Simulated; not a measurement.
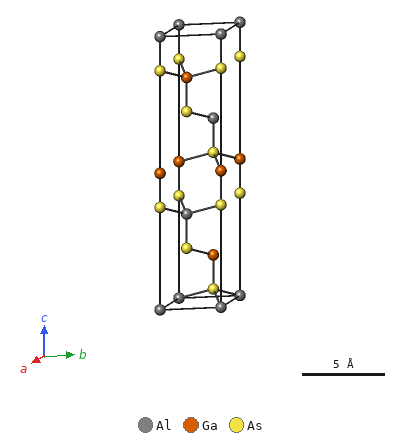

The input geometry (ball-and-stick view of the cell 3 times as large as that of the calculation, set on its symmetry axes, seen slightly off an axis). Near neighbours in the crystal (not all of them lie inside the picture): Al has 4 As at 2.15 to 2.32 Å; Ga has 4 As at 2.14 to 2.33 Å; As has 1 Al at 2.15 Å and 3 Ga at 2.33 Å; As has 3 Al at 2.32 Å and 1 Ga at 2.14 Å.

## Single-point calculation, with input and output: AlGaAs2

The run: single-point calculation of AlGaAs2 (R3m, 4 atoms in the cell). Method and program: DFT LDA, scalar-relativistic, plane waves, PAW, no spin polarisation.

The structure derives from a Materials Project entry. Figures and captions count atoms from 1; the log counts them from 0 in places.

**Input file**
```yaml
crystal:
  lattice:
    - [1.91645, 1.1064629234, 5.7072]
    - [-1.91645, 1.1064629234, 5.7072]
    - [0.0, -2.2129258468, 5.7072]
  atoms:
    - { symbol: Al, position: [0.9997302793, 0.9997302793, 0.9997302793] }
    - { symbol: Ga, position: [0.5001818167, 0.5001818167, 0.5001818167] }
    - { symbol: As, position: [0.125065626, 0.125065626, 0.125065626] }
    - { symbol: As, position: [0.625023278, 0.625023278, 0.625023278] }
basis:
  ecutwfc: 420
kpoints:
  mp_grid: { grid: [9, 9, 9] }
hamiltonian:
  xc: lda
scf:
  occupations: { method: gaussian, width: 0.05 }
output:
  forces: true
  stress: true
  eigenvalues: true
  write_density: true
  write_potential: true
  elf: true
  volumetric_format: npy
```

Launch command:
```bash
dft run input.yaml --threads 1 --pin off --max-ram 2048MiB --backend cpu --events-out ev --progress --plain --runs-dir out
```

**The program's output**
```
basis.fft_grid_basis auto: the FFT boxes are laid along the combinations [[1, -1, 0], [0, 1, 0], [0, -1, 1]] of the cell's own vectors, 3.833, 6.121 and 3.833 Å long. The dense box has 27×45×27 points. Along the cell's own vectors, as sized, it would have 45×45×45, 2.78 times as many. Of the 6 symmetry operations that the crystal satisfies within crystal.symmetry.tolerance (time reversal apart; of a slab, those that keep its plane) the dense box along the cell's own vectors carries 6, and the one as laid loses 4 of those. basis.fft_grid_basis: typed keeps the cell's own vectors: state it where this run's energies or levels are differenced outside the engine with another run's, or held beside a run that keeps those vectors. Those combinations have planes normal to reciprocal vector 3, as the cell's own vectors have. Each planar average written beside output.write_density, output.write_potential has a row for each plane of the box: 27. The volumetric files lie along those combinations, not along the cell's own vectors: a cube or XSF file states them, and fields.json those of NumPy files.
Engine: dft, x86_64-unknown-linux-gnu
Pseudopotentials: kind: paw
Pseudopotential: Al, paw, valence charge 3, recommended cutoff 420 eV (normal), Al.paw
Pseudopotential: Ga, paw, valence charge 13, recommended cutoff 420 eV (normal), Ga.paw
Pseudopotential: As, paw, valence charge 15, recommended cutoff 420 eV (normal), As.paw
Functional definition: SPW92
  exchange = slater_x
  correlation = pw_c
Crystal: 4 atoms, lattice volume = 72.612 Å³
Basis set: ecut = 420 eV, 1435 PW (Γ), FFT grids on a1−a2, a2, −a2+a3
Bands: 28, of which v1, the nominal top of the filled ones, is band 23 counted from 1 (22 counted from 0)
Symmetry: 6 space group operations
Space group: R3m (ITA 160), of the structure as read, at distance tolerance 4.2e-5 Å
k-points: 85 of 729 (time reversal used)
Non-local potential: Al, projectors of the file, l = 0: 2, l = 1: 2, l = 2: 1
Non-local potential: Ga, projectors of the file, l = 0: 2, l = 1: 2, l = 2: 3, l = 3: 1
Non-local potential: As, projectors of the file, l = 0: 2, l = 1: 2, l = 2: 3, l = 3: 1
PAW form: soft (Blöchl's): semilocal exchange-correlation on the pseudo side does not see the compensation charge
PAW frozen core: Al, regenerated for the run's functional, and the local potential with it (the file was generated under x = pbe(κ = 0.804, μ = 0.2195149727645171), c = pbe(β = 0.06672455060314922))
PAW frozen core: Ga, regenerated for the run's functional, and the local potential with it (the file was generated under x = pbe(κ = 0.804, μ = 0.2195149727645171), c = pbe(β = 0.06672455060314922))
PAW frozen core: As, regenerated for the run's functional, and the local potential with it (the file was generated under x = pbe(κ = 0.804, μ = 0.2195149727645171), c = pbe(β = 0.06672455060314922))
PAW one-centre angular grid: Al, 110 points (default); XC on 64 Gauss nodes
PAW one-centre angular grid: Ga, 590 points (default); XC on 64 Gauss nodes
PAW one-centre angular grid: As, 590 points (default); XC on 64 Gauss nodes
Initial density: superposition of atomic densities (neutral atoms: chi_scale 0, normalization atom), corrected by the library's trained network
Initial wavefunctions: pseudopotential atomic-orbital guess
Functional: x = slater, c = lda
SCF iter   1: F=—  HF=-13767.408450 eV  |F-HF|=—  |Δ(HF+E_count)|=         —  Δρ=4.74e-3  dr2=1.05e-2  ethr=1.77e-3  ⟨swp⟩=6.4  Hψ=11541  notcnv=0
preconditioner: auto → Resta (q_TF=auto, 2.528 Å⁻¹)  ε∞=3.7  [insulator: Δε(μ)=0.583 eV  Ē_g=13.558 eV  σ=0.050 eV  W_gap=1.00  n_scr=22 (ndim 8)  ℏωp=22.2 eV  f_vac=0.007  D(μ)=0.00/eV (n_scr^D=0)  ε∞_Penn≈3.7]
SCF iter   2: F=—  HF=-13767.404771 eV  |F-HF|=—  |Δ(HF+E_count)|=   3.68e-3  Δρ=2.47e-3  dr2=3.49e-3  ethr=2.28e-5  ⟨swp⟩=2.3  Hψ=4970  notcnv=0  defer=8
SCF iter   3: F=—  HF=-13767.403836 eV  |F-HF|=—  |Δ(HF+E_count)|=   9.35e-4  Δρ=6.45e-4  dr2=2.45e-4  ethr=7.59e-6  ⟨swp⟩=2.4  Hψ=3152  notcnv=0  defer=8
SCF iter   4: F=—  HF=-13767.403681 eV  |F-HF|=—  |Δ(HF+E_count)|=   1.55e-4  Δρ=1.99e-4  dr2=2.87e-5  ethr=5.32e-7  ⟨swp⟩=2.0  Hψ=3825  notcnv=0  defer=8
SCF iter   5: F=—  HF=-13767.403672 eV  |F-HF|=—  |Δ(HF+E_count)|=   8.92e-6  Δρ=7.55e-5  dr2=5.04e-6  ethr=6.23e-8  ⟨swp⟩=2.0  Hψ=3415  notcnv=0  defer=23
SCF iter   6: F=—  HF=-13767.403671 eV  |F-HF|=—  |Δ(HF+E_count)|=   1.29e-6  Δρ=1.93e-5  dr2=3.41e-7  ethr=1.10e-8  ⟨swp⟩=2.0  Hψ=3796  notcnv=0  defer=24
SCF iter   7: F=-13767.403671 eV  HF=-13767.403671 eV  |F-HF|=1.75e-8  |Δ(HF+E_count)|=   8.96e-8  Δρ=8.54e-6  dr2=5.01e-8  ethr=2.17e-10  ⟨swp⟩=12.2  Hψ=17295  notcnv=0
SCF 1 converged in 7 iterations: F = -13767.403671 eV  dr2 = 5.01e-8
  Residual-converged pass: ⟨swp⟩=1.0  Hψ=2723  notcnv=0  max |occ|·‖R‖ = 7.0e-9 eV (tolerance 1.0e-8 eV)  dr2=5.01e-8  dr2_onsite=1.08e-8  max |Δocc| = 1.9e-26
  greatest PAW one-centre occupation: 0.999 electrons in one spin orbital (limit 2), on the As atom at site 2 (counted from 0), in its partial waves of l = 2
```

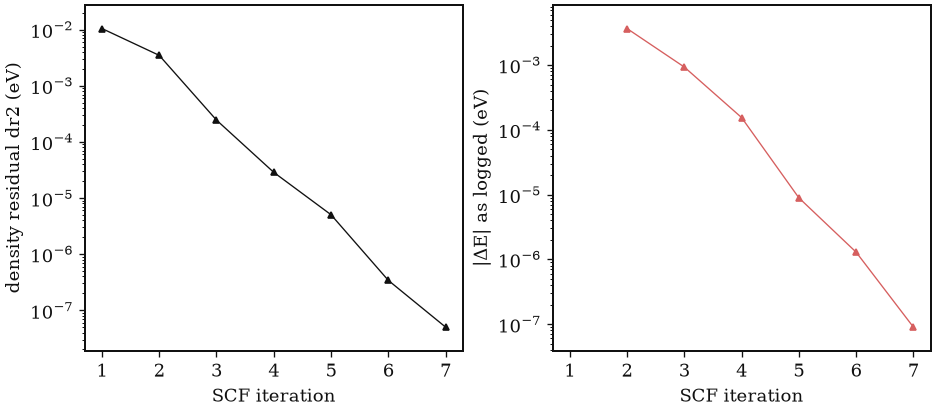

Convergence of the self-consistent field: density residual dr2 and size of the energy change against the SCF iteration. The residual falls at every step.

```
SCF converged after 7 iterations
Free energy (F): -13767.403671 eV
Harris-Foulkes:  -13767.403671 eV  (|F-HF|=1.75e-8)
Internal energy: -13767.403671 eV  (E = F + TS)
E sigma→0 (E₀):  -13767.403671 eV
Fermi energy:    10.519313 eV
--- Per-component energies (eV) ---
  E_band       = -484.985362
  E_kinetic    = 362.530964
  E_local      = -5901.073036  (includes V_loc(G=0)·N_el)
  E_nonlocal   = -891.770498
  E_hartree    = 3081.997142
  E_xc         = -273.827405
  E_vxc        = -256.930957  (∫ρ·V_xc dr)
  E_paw        = -5862.885863  (= ΣΔE_a)
  E_vpaw       = 38.255024  (= ΣTr[D̂ρ^β])
  E_aug_tail   = -0.000122  (compensation charges beyond the density's cutoff)
  E_ewald      = -4288.309507
  E_core_change = 5.934657  (= ΣΔE_core)
  E_smearing   = -0.000000  (= −TS)
  E_closure    = 0.000000  (closes the sum)
  Σ components = -13767.403671   (vs F -13767.403671, Δ=0.00e0)
--- Forces (eV/Å), atoms counted from 1 ---
  atom   1  Al     0.00000000     0.00000000    -2.23604786
  atom   2  Ga     0.00000000     0.00000000    -2.35551092
  atom   3  As     0.00000000    -0.00000000     2.10725370
  atom   4  As    -0.00000000    -0.00000000     2.48432725
  max |Σ_I F_I| component: 2.22e-5 eV/Å
--- Stress (GPa, compression-positive) ---
       14.648459       0.000000       0.000000
        0.000000      14.648459      -0.000000
        0.000000      -0.000000      44.888685
  P = ⅓ Tr σ = 24.7285 GPa (247.285 kbar)
--- Band table (eV; the first three rows and the last of 85) ---
  k-point 0: bands = ["-25.1882", "-25.1882", "-25.1664", "-25.1501", "-25.1501", "-25.0697", "-25.0353", "-25.0353", "-25.0132", "-25.0132", "-5.3741", "-5.1582", "-5.1582", "-5.0716", "-5.0716", "-3.9756", "-1.1425", "2.6616", "8.2457", "8.2457", "9.8765", "9.8765", "10.2394", "11.1952", "12.6552", "13.6832", "13.6832", "14.2444"]
  k-point 1: bands = ["-25.1883", "-25.1879", "-25.1662", "-25.1501", "-25.1500", "-25.0696", "-25.0354", "-25.0353", "-25.0132", "-25.0129", "-5.3684", "-5.1756", "-5.1535", "-5.0744", "-5.0706", "-3.8208", "-1.0772", "2.7947", "7.2761", "8.0802", "8.6827", "9.4672", "9.8593", "12.0889", "13.3844", "13.8992", "14.2645", "14.2680"]
  k-point 2: bands = ["-25.1884", "-25.1872", "-25.1658", "-25.1504", "-25.1500", "-25.0692", "-25.0357", "-25.0353", "-25.0133", "-25.0122", "-5.3545", "-5.2116", "-5.1428", "-5.0817", "-5.0667", "-3.3792", "-0.9227", "3.1249", "5.8187", "6.9568", "7.7345", "8.7066", "8.9415", "12.2311", "13.3985", "14.9915", "15.4524", "15.7502"]
  k-point 84: bands = ["-25.1883", "-25.1879", "-25.1662", "-25.1501", "-25.1500", "-25.0696", "-25.0355", "-25.0354", "-25.0132", "-25.0129", "-5.3763", "-5.1722", "-5.1536", "-5.0744", "-5.0703", "-3.1140", "-2.5204", "5.5480", "6.4249", "7.7008", "8.1890", "8.7096", "9.1780", "12.5639", "13.0250", "14.1862", "14.6711", "14.9306"]
```

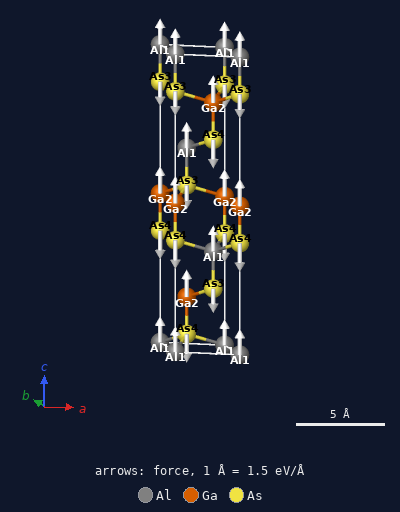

Forces on the atoms as white arrows (ball-and-stick view of the cell 3 times as large as that of the calculation, set on its symmetry axes, seen slightly off an axis; atoms are numbered from 1 in the order of the input). The largest act on As4 (2.48 eV/Å); Ga2 (2.36 eV/Å); Al1 (2.24 eV/Å); As3 (2.11 eV/Å). The geometry is not a stationary point of this energy.

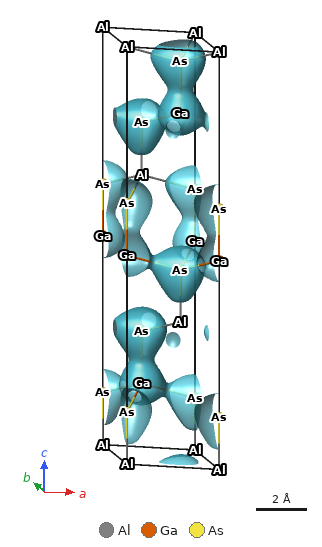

Isosurface of the valence pseudo-density at 0.5 e/Å³ (cyan), seen slightly off an axis. Sticks mark near contacts. The outline is the cell set on symmetry axes. At this value the density is joined into sheets; it holds about 80 % of the electrons treated as valence (semicore included). It is pinched off along the Al–As (2.32 Å) contacts. On the grid the lowest density along these lines, outside the cores, is 0.78 e/Å³ (Ga–As, 2.14 Å), 0.62 e/Å³ (Al–As, 2.15 Å), 0.43 e/Å³ (Al–As, 2.32 Å) and 0.57 e/Å³ (Ga–As, 2.33 Å). In a PAW calculation such maps are meaningful between the atoms, not at the nuclei.

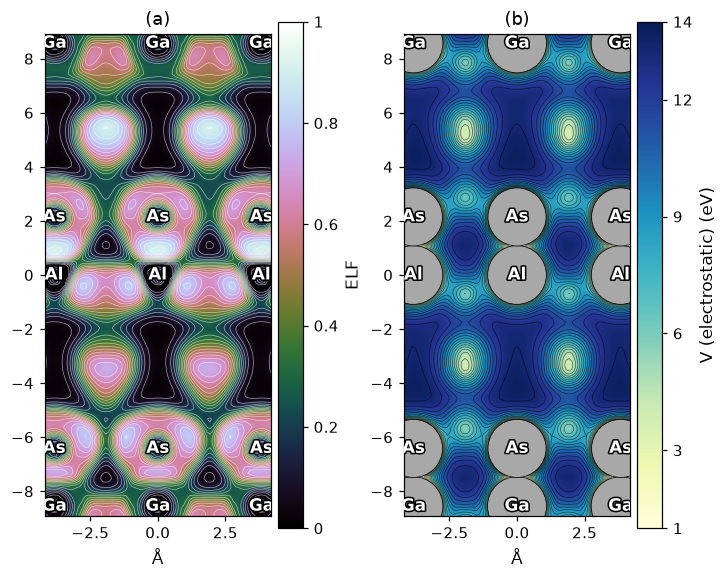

(a) electron localisation function; (b) electrostatic potential (local pseudopotential plus Hartree) felt by an electron on the (010) plane of the conventional cell. Grey discs, where drawn, cover atomic cores. Atoms in the plane: Al, Ga and As. Ga–As (2.14 Å): the ELF is about 0.65 at the midpoint. Al–As (2.15 Å): the ELF peaks at about 0.95 between the atoms (localised, shared-pair bonding). Outside the cores the potential energy rises away from the atoms and is highest about 2.2 Å from the nearest atoms; outside the discs it spans about 13 eV, and its zero is arbitrary.

**Results in brief**

```tsv
quantity	value
outcome	converged
space group (tolerance 0.01 Å)	R3m (160)
electrons treated	46
free energy	−13767.4037 eV
Fermi energy	10.519 eV
gap on the k-point mesh	0.57 eV
pressure	24.73 GPa
largest force (length of the vector)	2.484 eV/Å
hardware	1 thread of Intel Xeon (Granite Rapids), 32 GiB of memory available, shared host
wall time	12 s
peak memory	0.46 GiB
```
